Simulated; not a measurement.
# Geometry relaxation, with input and output: SiH₄

The run: geometry relaxation of SiH₄. Method and program: RKS PBE0-D4/def2-TZVP.

Figures and captions count atoms from 1; the log counts them from 0 in places.

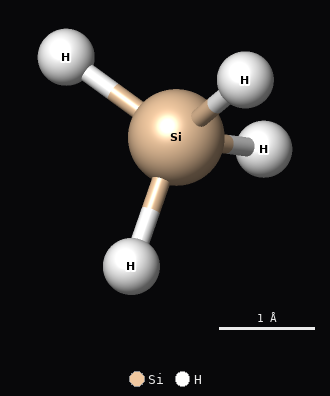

Fig. 1: The input geometry (ball-and-stick view, seen at a tilt). Bond lengths as drawn: H–Si 1.48 to 1.49 Å.

Input file:
```yaml
crystal:
  periodic: [false, false, false]
  atoms:
    - {symbol: Si, position_ang: [0.028345, 0.016224, -2.021238]}
    - {symbol: H, position_ang: [1.457728, 0.210608, -1.675340]}
    - {symbol: H, position_ang: [-0.677265, 1.320185, -2.039687]}
    - {symbol: H, position_ang: [-0.606043, -0.881896, -1.020971]}
    - {symbol: H, position_ang: [-0.071498, -0.620585, -3.360136]}
basis:
  gaussian: {orbitals: def2-TZVP}
hamiltonian: {xc: pbe0, dispersion: d4}
relax: {f_tol: 0.005, max_steps: 200}
```

Machine: 4 threads of Arm Neoverse V2, 23 GiB of memory available, shared host.

Command:
```bash
dft run in.yaml --threads 4 --pin off --events-out ev --progress --plain --max-ram 9574MiB
```

What the program printed:
```
Functional definition: PBE0
  name "PBE0"
  cite "Adamo & Barone, J. Chem. Phys. 110, 6158 (1999) doi:10.1063/1.478522"
  cite "Perdew, Burke & Ernzerhof, Phys. Rev. Lett. 77, 3865 (1996) doi:10.1103/PhysRevLett.77.3865"
  parent pbe
  parameter a = 0.25
  parameter kappa = 0.804
  parameter beta = 0.06672455060314922
  exchange = (1 - a)*pbe_x(kappa = kappa, mu = beta*pi^2/3) + a*exact_x
  correlation = pbe_c(beta = beta)
444 factors; their error is unknown
mean field evaluation 1: about -7938.7868 eV, gradient 8.5e0 eV
mean field evaluation 2: about -7939.0058 eV, gradient 3.9e0 eV
mean field evaluation 4: about -7939.0504 eV, gradient 8.0e-2 eV
mean field evaluation 8: about -7939.0847 eV, gradient 5.3e-4 eV
mean field -7939.08465768 eV, -291.7559798648 hartree, gradient 1.6e-5 eV, S^2 0.000000; 0 other end points of the search recorded, 0 dependent functions left out
the calculation of the forces begins
reference -7939.08468398 eV, -291.7559808312 hartree; 9, 9 occupied and 52, 52 virtual orbitals, 444 factors
relax step   1: F+E_penalty+E_count = -7939.11923911 eV  Δ(F+E_penalty+E_count) = +0.000e0 eV  max|allowed force component| = 1.406e-1 eV/Å  Δτ_max = 0.0000 Å  (18 SCF iters, accepted)
these checks for a lower state are left out or cut short: starts, cluster_reference, orbital_swaps, neighbouring_geometries, increment
444 factors; their error is unknown
mean field evaluation 16: about -7939.0854 eV, gradient 2.8e-5 eV
mean field -7939.08535503 eV, -291.7560054922 hartree, gradient 2.8e-5 eV, S^2 0.000000; 0 other end points of the search recorded, 0 dependent functions left out
the calculation of the forces begins
reference -7939.08538133 eV, -291.7560064587 hartree; 9, 9 occupied and 52, 52 virtual orbitals, 444 factors
relax step   2: F+E_penalty+E_count = -7939.11993652 eV  Δ(F+E_penalty+E_count) = -6.974e-4 eV  max|allowed force component| = 1.485e-2 eV/Å  Δτ_max = 0.0091 Å  (20 SCF iters, accepted)
these checks for a lower state are left out or cut short: starts, cluster_reference, orbital_swaps, neighbouring_geometries, increment
444 factors; their error is unknown
mean field -7939.08539549 eV, -291.7560069790 hartree, gradient 6.4e-5 eV, S^2 0.000000; 0 other end points of the search recorded, 0 dependent functions left out
the calculation of the forces begins
reference -7939.08542179 eV, -291.7560079454 hartree; 9, 9 occupied and 52, 52 virtual orbitals, 444 factors
relax step   3: F+E_penalty+E_count = -7939.11997632 eV  Δ(F+E_penalty+E_count) = -3.979e-5 eV  max|allowed force component| = 7.046e-3 eV/Å  Δτ_max = 0.0023 Å  (15 SCF iters, accepted)
these checks for a lower state are left out or cut short: starts, cluster_reference, orbital_swaps, neighbouring_geometries, increment
444 factors; their error is unknown
mean field -7939.08540058 eV, -291.7560071660 hartree, gradient 1.9e-5 eV, S^2 0.000000; 0 other end points of the search recorded, 0 dependent functions left out
the calculation of the forces begins
reference -7939.08542688 eV, -291.7560081325 hartree; 9, 9 occupied and 52, 52 virtual orbitals, 444 factors
relax step   4: F+E_penalty+E_count = -7939.11998198 eV  Δ(F+E_penalty+E_count) = -5.665e-6 eV  max|allowed force component| = 3.431e-4 eV/Å  Δτ_max = 0.0004 Å  (14 SCF iters, accepted)
444 factors; their error is unknown
mean field evaluation 32: about -7939.0854 eV, gradient 1.3e-2 eV
```

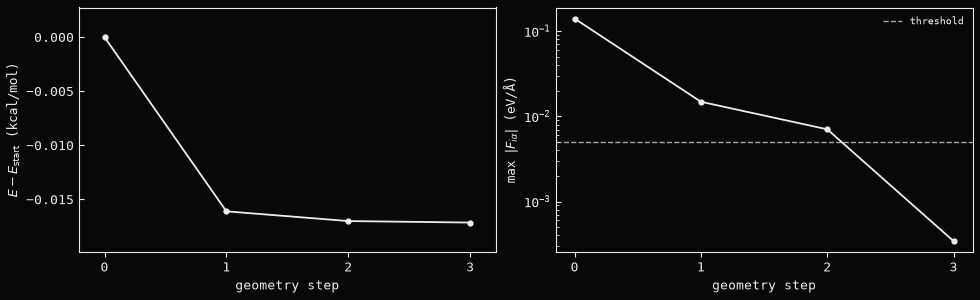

Fig. 2: Progress of the relaxation, step by step (the first geometry is step 0 here and step 1 in the log). The energy falls by 0.02 kcal/mol in 3 geometry steps. The largest force component goes from 0.14 to 0.00034 eV/Å. The atom that moves furthest after the best rigid fit is Si1 (0.008 Å). By element the largest moves are Si 0.008 Å, H 0.006 Å. (Atoms are counted from 1 in the order of the input.)

```
mean field -7939.08540058 eV, -291.7560071660 hartree, gradient 1.9e-5 eV, S^2 0.000000; 1 other end points of the search recorded, 0 dependent functions left out
the calculation of the forces begins
reference -7939.08542688 eV, -291.7560081325 hartree; 9, 9 occupied and 52, 52 virtual orbitals, 444 factors
Total energy: -7939.12000828 eV, -291.7572789755 hartree
Atom 0 at     0.026254     0.008907    -2.023477 Å, force    -0.000060    -0.000183     0.000013 eV/Å
Atom 1 at     1.454726     0.214403    -1.674725 Å, force     0.000331     0.000041     0.000068 eV/Å
Atom 2 at    -0.673036     1.318552    -2.037819 Å, force    -0.000184     0.000343    -0.000018 eV/Å
Atom 3 at    -0.606471    -0.878960    -1.015622 Å, force    -0.000069    -0.000115     0.000077 eV/Å
Atom 4 at    -0.070206    -0.618366    -3.365729 Å, force    -0.000019    -0.000087    -0.000139 eV/Å
Dipole moment:     0.000001     0.000000    -0.000003 e Å
```

Trajectory as extended XYZ (Å, eV, eV/Å), 4 frames, from step=1 to step=4:
```
5
Properties=species:S:1:pos:R:3:forces:R:3 step=1 energy=-7939.11924
Si    0.0283    0.0162   -2.0212   -0.0420  -0.1406  -0.0306
H     1.4577    0.2106   -1.6753    0.0127   0.0318   0.0115
H    -0.6773    1.3202   -2.0397    0.0054   0.0361   0.0110
H    -0.6060   -0.8819   -1.0210    0.0137   0.0413   0.0067
H    -0.0715   -0.6206   -3.3601    0.0103   0.0314   0.0013
5
Properties=species:S:1:pos:R:3:forces:R:3 step=2 energy=-7939.11994
Si    0.0260    0.0079   -2.0239   -0.0030  -0.0088   0.0027
H     1.4536    0.2153   -1.6747    0.0099  -0.0046   0.0004
H    -0.6717    1.3176   -2.0374   -0.0107   0.0110  -0.0027
H    -0.6068   -0.8785   -1.0137    0.0051   0.0024  -0.0148
H    -0.0698   -0.6178   -3.3677   -0.0013   0.0000   0.0144
5
Properties=species:S:1:pos:R:3:forces:R:3 step=3 energy=-7939.11998
Si    0.0262    0.0089   -2.0235    0.0001   0.0003  -0.0001
H     1.4543    0.2144   -1.6748    0.0070   0.0008   0.0017
H    -0.6728    1.3182   -2.0378   -0.0036   0.0063  -0.0001
H    -0.6063   -0.8788   -1.0159   -0.0031  -0.0044   0.0049
H    -0.0702   -0.6182   -3.3654   -0.0005  -0.0031  -0.0064
5
Properties=species:S:1:pos:R:3:forces:R:3 step=4 energy=-7939.11998
Si    0.0263    0.0089   -2.0235   -0.0001  -0.0002   0.0000
H     1.4547    0.2144   -1.6747    0.0003   0.0000   0.0001
H    -0.6730    1.3186   -2.0378   -0.0002   0.0003   0.0000
H    -0.6065   -0.8790   -1.0156   -0.0001  -0.0001   0.0001
H    -0.0702   -0.6184   -3.3657    0.0000  -0.0001  -0.0001
```

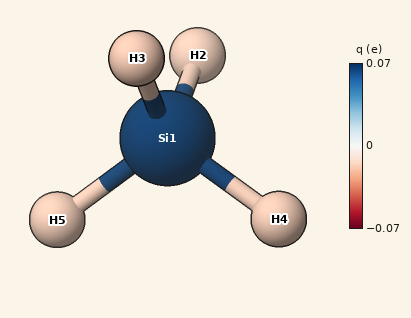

Fig. 3: Mulliken charges, as the colour of each atom (ball-and-stick view, seen at a tilt; atoms are numbered from 1 in the order of the input; Mulliken charges depend strongly on the basis). By element: Si +0.07 and H −0.02 e.

Results in brief:

```csv
quantity,value
outcome,converged
total energy,−7939.1200 eV
mean-field energy,−7939.0854 eV
dispersion energy,−0.0346 eV
SCF solution under orbital rotations,stable
largest force (length of the vector) at the end,under 0.001 eV/Å
dipole moment,0.00 D
wall time,0.9 s (CPU time 2.8 s)
peak memory,0.48 GiB
```
